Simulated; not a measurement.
# The band structure of TiO₂

TiO₂, tetragonal, space group I4₁/amd (No. 141); a = 3.770 Å and c = 9.557 Å. The bands below were computed with r²SCAN (a plane-wave cutoff of 600 eV and 6 × 6 × 6 k-points). Dots are the computed points. Zero is the top of the valence band.

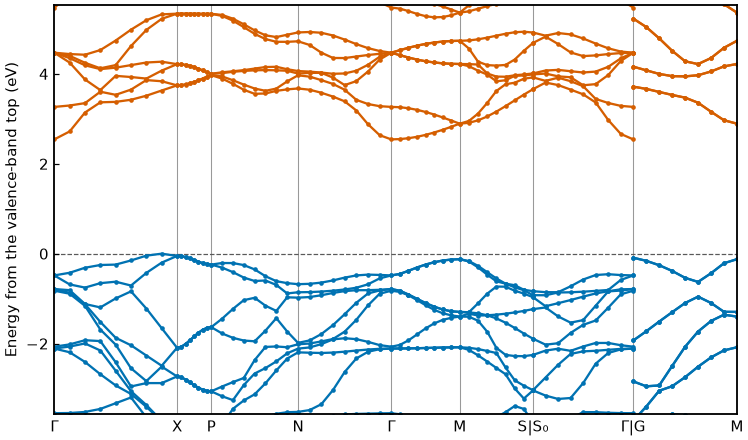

On the lines shown, the highest filled state is between X and Γ (about 12 % of the way from X), the lowest empty one at Γ. That makes an indirect gap of 2.54 eV. Vertical transitions start at 2.89 eV, between Γ and M (about 50 % of the way from Γ).

Run time: 4.1 s on 8 threads of Arm Neoverse V2, shared host (SCF, dense-mesh levels and bands, from a saved state, r2SCAN, TiO2, 6 atoms, k-mesh 6×6×6, cutoff 600 eV, dense mesh 6×6×6). The earlier runs whose files it reads are not counted.
